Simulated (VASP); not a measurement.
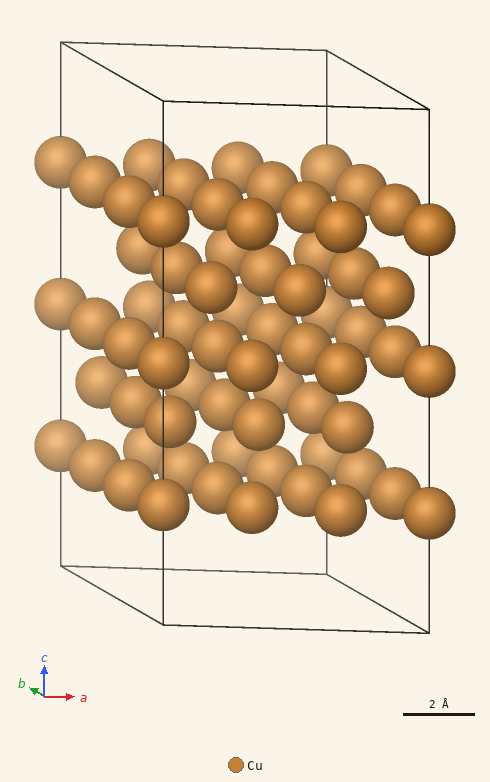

**Figure 1.** The structure (spheres-only view of the 3 × 3 repeat of the cell, with the vacuum cut short, seen slightly off an axis).

**Single-point calculation, with input and output: Cu**

- system: Cu (slab, 5 atoms in the cell)
- method: Kohn-Sham DFT of a periodic cell, PBE, VASP PAW PBE potentials, minimal, no spin polarisation (VASP 6.6.1)

The structure derives from a Materials Project entry. It belongs to a series of runs on one base structure; here: scf = ALGO=Normal IMIX=4 AMIX=0.4 BMIX=1.0 MAXMIX=-45 NELMDL=-12 EDIFF=1e-06 NELM=60 empty=6; the (0 0 1) slab of Cu, cut from the database cell, not relaxed.

### INCAR
```
SYSTEM = Cu
PREC = Accurate ; ENCUT = 500
EDIFF = 1E-6 ; ISMEAR = 0
SIGMA = 0.05 ; LREAL = .FALSE.
LASPH = .TRUE. ; NELM = 60
ALGO = Normal ; ISIF = 2
LWAVE = .FALSE. ; LCHARG = .FALSE.
LDIPOL = .TRUE. ; IDIPOL = 3
DIPOL = 0.5 0.5 0.500 ; GGA = PE
IMIX = 4 ; AMIX = 0.4
BMIX = 1.0 ; MAXMIX = -45
NELMDL = -12 ; NBANDS = 34
```

### KPOINTS
```
regular mesh
0
G
  8 8 1
  0 0 0
```

### POSCAR
```
Cu
1.0
    2.5307640267      0.0000000000      0.0000000000
   -1.2653820133      2.1917059381      0.0000000000
    0.0000000000      0.0000000000     23.2618150800
Cu
5
Direct
    0.0000000000      0.0000000000      0.3224168008
    0.3333333300      0.6666666600      0.4112084004
    0.0000000000      0.0000000000      0.5000000000
    0.6666666700      0.3333333400      0.5887915996
    0.0000000000      0.0000000000      0.6775831992
```

Hardware: 1 thread of Intel Xeon (Granite Rapids), 64 GiB of memory available, shared host.

Launch command:
```bash
cat potpaw_PBE.64/Cu/POTCAR > POTCAR
mpirun -np 1 vasp_std > vasp.out
```

### OSZICAR
```
N       E                     dE             d eps       ncg     rms          rms(c)
DAV:   1     0.462364739380E+03    0.46236E+03   -0.23879E+04   680   0.216E+03
DAV:   2     0.241489811244E+02   -0.43822E+03   -0.42599E+03   680   0.407E+02
DAV:   3    -0.204187467550E+02   -0.44568E+02   -0.42481E+02   710   0.183E+02
DAV:   4    -0.218492667505E+02   -0.14305E+01   -0.14236E+01   798   0.424E+01
DAV:   5    -0.218811094706E+02   -0.31843E-01   -0.31819E-01   790   0.510E+00
DAV:   6    -0.218826788755E+02   -0.15694E-02   -0.15692E-02   890   0.974E-01
DAV:   7    -0.218827616313E+02   -0.82756E-04   -0.82751E-04   928   0.188E-01
DAV:   8    -0.218827649426E+02   -0.33113E-05   -0.33114E-05   732   0.325E-02
DAV:   9    -0.218827651238E+02   -0.18114E-06   -0.18101E-06   544   0.768E-03
DAV:  10    -0.218827651390E+02   -0.15220E-07   -0.15190E-07   420   0.335E-03
DAV:  11    -0.218827651439E+02   -0.48785E-08   -0.47668E-08   424   0.223E-03
DAV:  12    -0.218827651460E+02   -0.20846E-08   -0.22242E-08   400   0.147E-03    0.169E+01
DAV:  13    -0.195692383892E+02    0.23135E+01   -0.49232E+01   778   0.128E+02    0.911E+00
DAV:  14    -0.176726179743E+02    0.18966E+01   -0.98044E+00   840   0.596E+01    0.103E+00
DAV:  15    -0.176801091447E+02   -0.74912E-02   -0.57993E-01   808   0.175E+01    0.122E+00
DAV:  16    -0.176646462573E+02    0.15463E-01   -0.12705E-01   808   0.166E+01    0.891E-01
DAV:  17    -0.176508273108E+02    0.13819E-01   -0.45168E-02  1070   0.754E+00    0.393E-01
DAV:  18    -0.176492854407E+02    0.15419E-02   -0.10572E-02   968   0.357E+00    0.196E-01
DAV:  19    -0.176489866574E+02    0.29878E-03   -0.86176E-03   792   0.231E+00    0.156E-01
DAV:  20    -0.176486593473E+02    0.32731E-03   -0.19885E-03   782   0.143E+00    0.566E-02
DAV:  21    -0.176486335694E+02    0.25778E-04   -0.11535E-03   818   0.623E-01    0.599E-02
DAV:  22    -0.176485840710E+02    0.49498E-04   -0.36969E-04   784   0.570E-01    0.118E-02
DAV:  23    -0.176486310814E+02   -0.47010E-04   -0.93183E-05   714   0.238E-01    0.118E-02
DAV:  24    -0.176486446727E+02   -0.13591E-04   -0.13589E-05   780   0.763E-02    0.442E-03
DAV:  25    -0.176486627110E+02   -0.18038E-04   -0.14989E-05   742   0.995E-02    0.905E-03
DAV:  26    -0.176486687587E+02   -0.60478E-05   -0.55115E-06   702   0.563E-02    0.249E-03
DAV:  27    -0.176486747265E+02   -0.59678E-05   -0.15249E-06   474   0.302E-02    0.142E-03
DAV:  28    -0.176486829700E+02   -0.82435E-05   -0.83500E-07   490   0.137E-02    0.148E-03
DAV:  29    -0.176486861338E+02   -0.31638E-05   -0.38155E-07   452   0.110E-02    0.530E-04
DAV:  30    -0.176486870214E+02   -0.88761E-06   -0.54472E-08   442   0.331E-03
   1 F= -.17648687E+02 E0= -.17647617E+02  d E =-.214093E-02
```

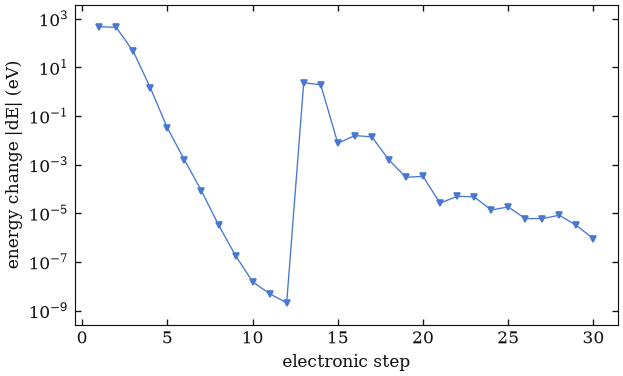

**Figure 2.** Convergence of the self-consistent field: energy change |dE| against the electronic step. It takes 30 electronic steps.

### Parts of OUTCAR
```
SYSTEM = Cu
   PREC = Accurate
   ENCUT = 500
   EDIFF = 1E-6
   ISMEAR = 0
   LREAL = .FALSE.
   LASPH = .TRUE.
   NELM = 60
   ISIF = 2
   GGA = PE
   IMIX = 4
   AMIX = 0.4
   NELMDL = -12

 Found     10 irreducible k-points:

 Following reciprocal coordinates:
            Coordinates               Weight
  0.000000  0.000000  0.000000      1.000000
  0.125000  0.000000  0.000000      6.000000
  0.250000  0.000000  0.000000      6.000000
  0.375000  0.000000  0.000000      6.000000
  0.500000  0.000000  0.000000      3.000000
  0.125000  0.125000  0.000000      6.000000
   k-points           NKPTS =     10   k-points in BZ     NKDIM =     10   number of bands    NBANDS=     34
   number of dos      NEDOS =    301   number of ions     NIONS =      5
   total plane-waves  NPLWV =  58320
   dimension x,y,z NGX =    18 NGY =   18 NGZ =  180
   dimension x,y,z NGXF=    36 NGYF=   36 NGZF=  360
   ions per type =               5
   NGX,Y,Z   is equivalent  to a cutoff of  11.82, 11.82, 12.86 a.u.
   NGXF,Y,Z  is equivalent  to a cutoff of  23.65, 23.65, 25.73 a.u.
 SYSTEM =  Cu
   PREC   = accura    normal or accurate (medium, high low for compatibility)
   ISTART =      0    job   : 0-new  1-cont  2-samecut
   ICHARG =      2    charge: 1-file 2-atom 10-const
   ISPIN  =      1    spin polarized calculation?
   LNONCOLLINEAR =      F non collinear calculations
   LSORBIT =      F    spin-orbit coupling
   LASPH  =      T    aspherical Exc in radial PAW
   ENCUT  =  500.0 eV  36.75 Ry    6.06 a.u.   4.61  4.61 42.41*2*pi/ulx,y,z
   NELM   =     60;   NELMIN=  2; NELMDL=-12     # of ELM steps
   EDIFF  = 0.1E-05   stopping-criterion for ELM
   LREAL  =      F    real-space projection
   EDIFFG = 0.1E-04   stopping-criterion for IOM
   NSW    =      0    number of steps for IOM
   IBRION =     -1    ionic relax: 0-MD 1-quasi-New 2-CG
   NFREE  =      0    steps in history (QN), initial steepest desc. (CG)
   ISIF   =      2    stress and relaxation
   ISYM   =      2    0-nonsym 1-usesym 2-fastsym
   POTIM  = 0.5000    time-step for ionic-motion
   TEBEG  =    0.0;   TEEND  =   0.0 temperature during run
   PSTRESS=    0.0 pullay stress
   NELECT =      55.0000    total number of electrons
   NUPDOWN=      -1.0000    fix difference up-down
   EMIN   =  10.00;   EMAX   =-10.00  energy-range for DOS
   EFERMI =   0.00;   METHOD = LEGACY
   ISMEAR =     0;   SIGMA  =   0.05  broadening in eV -4-tet -1-fermi 0-gaus
   EFERMI_NEDOS =   21; number of points for ismear=-14 and -15
   IALGO  =     38    algorithm
   IMIX   =      4    mixing-type and parameters
     AMIX     =   0.40;   BMIX     =  1.00
     AMIX_MAG =   1.60;   BMIX_MAG =  1.00
  volume/ion in A,a.u.               =      25.81       174.14
  Fermi-wavevector in a.u.,A,eV,Ry     =   1.232073  2.328281 20.653707  1.518005
  Thomas-Fermi vector in A             =   2.366858
   LORBIT       =      0    0 simple, 1 ext, 2 COOP (PROOUT), +10 PAW based schemes
   GGA     = PE    functional components
   LHFCALC =     F    Hartree Fock is set to
   AEXX    =    0.0000 exact exchange contribution
   IVDW    =     0    specifies the selected vdW correction
   LEPSILON=     F    determine dielectric tensor
   LRPA    =     F    only Hartree local field effects (RPA)
 non-spin polarized calculation
 Gauss-broadening in eV      SIGMA  =   0.05
  energy-cutoff  :      500.00
  volume of cell :      129.03
 maximum number of plane-waves:      3310
   NGX =  9   NGY =  9   NGZ = 85

 number of electron      55.0000017 magnetization

 dipolmoment           0.000000      0.000000     -0.000000 electrons x Angstroem

 Free energy of the ion-electron system (eV)
  ---------------------------------------------------
  ext. energy  EPLUGINS =         0.00000000
  ---------------------------------------------------
  free energy    TOTEN  =       -17.64868702 eV

  energy without entropy =      -17.64654609  energy(sigma->0) =      -17.64761655

 E-fermi :   0.9992     XC(G=0):  -6.5472     alpha+bet : -6.1438

 val. band max:        0.7262073678   @ k =   0.2500   0.2500   0.0000
 cond. band min:       1.0497742135   @ k =   0.3750   0.1250   0.0000
 fundamental gap:      0.3235668457
 Fermi energy:         0.9991555897

 k-point     1 :       0.0000    0.0000    0.0000
  band No.  band energies     occupation
      1      -8.3563      2.00000
      2      -7.5015      2.00000
      3      -6.1544      2.00000
      4      -4.8916      2.00000
      5      -4.3737      2.00000
      6      -2.3160      2.00000
      7      -2.3113      2.00000
      8      -2.1899      2.00000
      9      -2.1899      2.00000
     10      -2.1652      2.00000
     11      -2.1031      2.00000
     12      -2.1031      2.00000
     13      -2.1030      2.00000
     14      -2.1030      2.00000
     15      -1.9567      2.00000
     16      -1.9567      2.00000
     17      -1.9051      2.00000
     18      -1.9051      2.00000
     19      -1.7739      2.00000
     20      -1.4096      2.00000
     21      -1.4096      2.00000
     22      -1.3002      2.00000
     23      -1.3002      2.00000
     24      -0.9924      2.00000
     25      -0.9924      2.00000
     26      -0.8758      2.00000
     27      -0.8758      2.00000
     28      -0.7945      2.00000
     29      -0.7945      2.00000
     30      -0.1712      2.00000
     31       0.5185      2.00000
     32       5.0964      0.00000
     33       5.5439      0.00000
     34       6.1057      0.00000

 k-point     2 :       0.1250    0.0000    0.0000
  band No.  band energies     occupation
      1      -7.8492      2.00000
      2      -7.0110      2.00000
      3      -5.6957      2.00000
      4      -4.4829      2.00000
      5      -4.0485      2.00000
      6      -2.5019      2.00000
      7      -2.4598      2.00000
      8      -2.3958      2.00000
      9      -2.2737      2.00000
     10      -2.2562      2.00000
     11      -2.1132      2.00000
     12      -2.0256      2.00000
     13      -2.0138      2.00000
     14      -1.9797      2.00000
     15      -1.9724      2.00000
     16      -1.9258      2.00000
     17      -1.9069      2.00000
     18      -1.8187      2.00000
     19      -1.7366      2.00000
     20      -1.5821      2.00000
     21      -1.4795      2.00000
     22      -1.4038      2.00000
     23      -1.3088      2.00000
     24      -1.2237      2.00000
     25      -1.0743      2.00000
     26      -1.0150      2.00000
     27      -0.8704      2.00000
     28      -0.7742      2.00000
     29      -0.5324      2.00000
     30       0.6805      2.00000
     31       1.6497      0.00000
     32       5.5004      0.00000
     33       6.0256      0.00000
     34       6.5167      0.00000

 k-point     3 :       0.2500    0.0000    0.0000
  band No.  band energies     occupation
      1      -6.4351      2.00000
      2      -5.6930      2.00000
      3      -4.5949      2.00000
      4      -3.6790      2.00000
      5      -3.4556      2.00000
      6      -2.9668      2.00000
      7      -2.7479      2.00000
      8      -2.6111      2.00000
      9      -2.5863      2.00000
     10      -2.3559      2.00000
     11      -2.2257      2.00000
     12      -2.1186      2.00000
     13      -1.9245      2.00000
     14      -1.9138      2.00000
     15      -1.8929      2.00000
     16      -1.8636      2.00000
     17      -1.7162      2.00000
     18      -1.6029      2.00000
     19      -1.4758      2.00000
     20      -1.4521      2.00000
     21      -1.3147      2.00000
     22      -1.2767      2.00000
     23      -1.2382      2.00000
     24      -1.1991      2.00000
     25      -1.0321      2.00000
     26      -0.8648      2.00000
     27      -0.7653      2.00000
     28      -0.7409      2.00000
     29       0.3195      2.00000
     30       2.1312      0.00000
     31       3.7611      0.00000
     32       6.6817      0.00000
     33       7.4668      0.00000
     34       7.8307      0.00000

 k-point     4 :       0.3750    0.0000    0.0000
  band No.  band energies     occupation
      1      -4.7217      2.00000
      2      -4.3673      2.00000
      3      -3.9858      2.00000
      4      -3.6065      2.00000
      5      -3.4935      2.00000
      6      -3.2185      2.00000
      7      -3.0518      2.00000
      8      -2.8701      2.00000
      9      -2.5444      2.00000
     10      -2.2707      2.00000
     11      -2.0457      2.00000
     12      -1.9955      2.00000
     13      -1.8485      2.00000
     14      -1.7631      2.00000
     15      -1.7462      2.00000
     16      -1.3832      2.00000
     17      -1.2790      2.00000
     18      -1.0589      2.00000
     19      -1.0082      2.00000
     20      -0.9160      2.00000
     21      -0.8856      2.00000
     22      -0.8760      2.00000
     23      -0.8457      2.00000
     24      -0.7981      2.00000
     25      -0.7627      2.00000
     26      -0.6938      2.00000
     27      -0.6293      2.00000
     28       0.0616      2.00000
     29       1.7615      0.00000
     30       3.8569      0.00000
     31       6.3461      0.00000
     32       6.8024      0.00000
     33       7.4453      0.00000
     34       8.7206      0.00000

 k-point     5 :       0.5000    0.0000    0.0000
  band No.  band energies     occupation
      1      -4.1627      2.00000
      2      -4.0102      2.00000
      3      -3.8444      2.00000
      4      -3.6663      2.00000
      5      -3.6658      2.00000
      6      -3.2429      2.00000
      7      -3.2335      2.00000
      8      -2.9523      2.00000
      9      -2.5346      2.00000
     10      -2.3636      2.00000
     11      -2.1087      2.00000
     12      -1.8190      2.00000
     13      -1.8025      2.00000
     14      -1.6312      2.00000
     15      -1.4205      2.00000
     16      -1.3698      2.00000
     17      -0.9942      2.00000
     18      -0.9563      2.00000
     19      -0.7904      2.00000
     20      -0.7722      2.00000
     21      -0.7232      2.00000
     22      -0.7152      2.00000
     23      -0.6079      2.00000
     24      -0.5782      2.00000
     25      -0.5765      2.00000
     26       0.6899      2.00000
     27       1.3116      0.00000
     28       1.6223      0.00000
     29       2.3302      0.00000
     30       2.4888      0.00000
     31       5.6871      0.00000
     32       6.1801      0.00000
     33       6.2932      0.00000
     34       7.9156      0.00000

 k-point     6 :       0.1250    0.1250    0.0000
  band No.  band energies     occupation
      1      -6.8813      2.00000
      2      -6.0942      2.00000
      3      -4.8881      2.00000
      4      -3.8170      2.00000
      5      -3.5366      2.00000
      6      -2.8330      2.00000
      7      -2.6560      2.00000
      8      -2.6118      2.00000
      9      -2.4936      2.00000
     10      -2.4565      2.00000
     11      -2.2628      2.00000
     12      -2.1831      2.00000
     13      -2.0651      2.00000
     14      -1.9886      2.00000
     15      -1.9367      2.00000
     16      -1.8532      2.00000
     17      -1.7098      2.00000
     18      -1.5918      2.00000
     19      -1.5639      2.00000
     20      -1.4756      2.00000
     21      -1.3758      2.00000
     22      -1.3329      2.00000
     23      -1.3263      2.00000
     24      -1.2089      2.00000
     25      -1.0235      2.00000
     26      -0.9870      2.00000
     27      -0.8772      2.00000
     28      -0.6677      2.00000
     29       0.0695      2.00000
     30       1.7158      0.00000
     31       3.1437      0.00000
     32       6.2964      0.00000
     33       6.9896      0.00000
     34       7.3866      0.00000

 [... further k-points ...]

------------------------ aborting loop because EDIFF is reached ----------------------------------------

 vacuum level on the upper side and lower side of the slab       (xc-potential included)        -0.243        -0.243

  FORCE on cell =-STRESS in cart. coord.  units (eV):
  Direction    XX          YY          ZZ          XY          YZ          ZX
  --------------------------------------------------------------------------------------
  -------------------------------------------------------------------------------------
  Total        1.1154312      1.1154312      1.4390092      0.0000000      0.0000000     -0.0000000
  in kB       13.8508307     13.8508307     17.8688501      0.0000000      0.0000000     -0.0000000
  external PRESSURE =      15.1901705 kB  Pullay stress =       0.0000000 kB

 VOLUME and BASIS-vectors are now :
 -----------------------------------------------------------------------------
  energy-cutoff  :      500.00
  volume of cell :      129.03
      direct lattice vectors                 reciprocal lattice vectors
     2.530764027  0.000000000  0.000000000     0.395137591  0.228132794  0.000000000
    -1.265382013  2.191705938  0.000000000     0.000000000  0.456265589  0.000000000
     0.000000000  0.000000000 23.261815080     0.000000000  0.000000000  0.042988907

 POSITION                                       TOTAL-FORCE (eV/Angst)
 -----------------------------------------------------------------------------------
      0.00000      0.00000      7.50000         0.000000     -0.000000     -0.211279
      0.00000      1.46114      9.56545         0.000000      0.000000      0.052495
      0.00000      0.00000     11.63091         0.000000      0.000000      0.000000
      1.26538      0.73057     13.69636        -0.000000     -0.000000     -0.052495
      0.00000      0.00000     15.76182        -0.000000      0.000000      0.211279
 -----------------------------------------------------------------------------------
    total drift:                               -0.000000      0.000000     -0.000000

  FREE ENERGIE OF THE ION-ELECTRON SYSTEM (eV)
  ---------------------------------------------------
  free  energy   TOTEN  =       -17.6486870214 eV

  energy  without entropy=      -17.6465460885  energy(sigma->0) =      -17.64761655

 vacuum level on the upper side and lower side of the slab         5.600         5.600
```

### CONTCAR
```
Cu
   1.00000000000000
     2.5307640267000000    0.0000000000000000    0.0000000000000000
    -1.2653820133000000    2.1917059381000001    0.0000000000000000
     0.0000000000000000    0.0000000000000000   23.2618150800000016
  Cu
     5
Direct
     0.0000000000000000    0.0000000000000000    0.3224168007999992
     0.3333333300000021    0.6666666599999971    0.4112084003999996
     0.0000000000000000    0.0000000000000000    0.5000000000000000
     0.6666666699999979    0.3333333400000029    0.5887915996000004
     0.0000000000000000    0.0000000000000000    0.6775831992000008

  0.00000000E+00  0.00000000E+00  0.00000000E+00
  0.00000000E+00  0.00000000E+00  0.00000000E+00
  0.00000000E+00  0.00000000E+00  0.00000000E+00
  0.00000000E+00  0.00000000E+00  0.00000000E+00
  0.00000000E+00  0.00000000E+00  0.00000000E+00
```

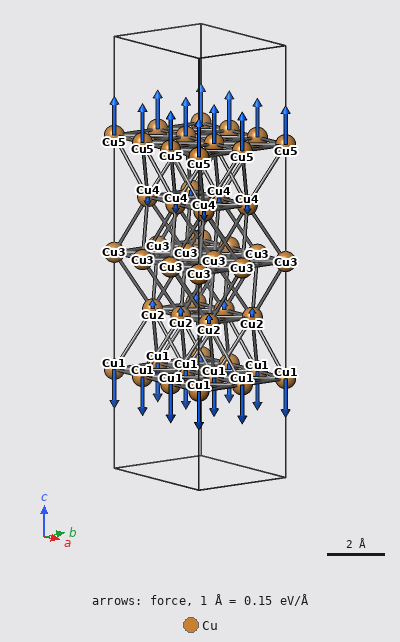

**Figure 3.** Forces on the atoms as blue arrows (ball-and-stick view of the 3 × 2 repeat of the cell, with the vacuum cut short, seen slightly off an axis; atoms are numbered from 1 in the order of the input). The largest act on Cu1, Cu5 (0.21 eV/Å). The geometry is not a stationary point of this energy.

### Key numbers

```csv
quantity,value
outcome,converged
electrons treated,55
free energy,−17.6487 eV
Fermi energy,0.999 eV
gap on the k-point mesh,none (metallic)
largest force (length of the vector),0.211 eV/Å
wall time,42 s
peak memory,0.23 GiB
```
